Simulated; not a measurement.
# How the atoms of MgH₂ vibrate

MgH₂, tetragonal, space group P4₂/nmc (No. 137). Drawn are two of the zone-centre modes. The arrows give direction and relative size of each atom's displacement. Modes computed with PBEsol by linear response, at the computed lattice constants.

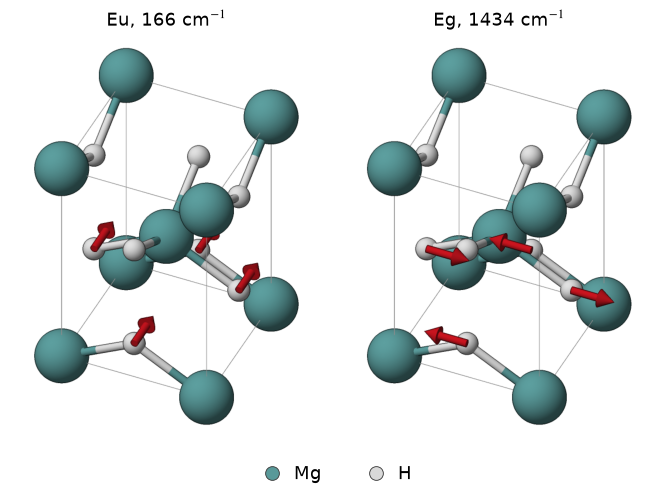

- The Eu mode at 166 cm⁻¹ is twofold, so the motion can also point elsewhere; in it H has 96 % of the kinetic energy. It absorbs infrared light.
- The Eg mode at 1434 cm⁻¹ is twofold, so the motion can also point elsewhere; in it H has 99 % of the kinetic energy. It is seen in Raman scattering.

The run says nothing on whether this crystal structure is the stable one.

Run time: 5.2 min on 4 threads of Arm Neoverse V2, shared host (DFPT phonons and Raman tensors, PBEsol, MgH2, 6 atoms, k-mesh 8×8×6, cutoff 1142.9 eV).
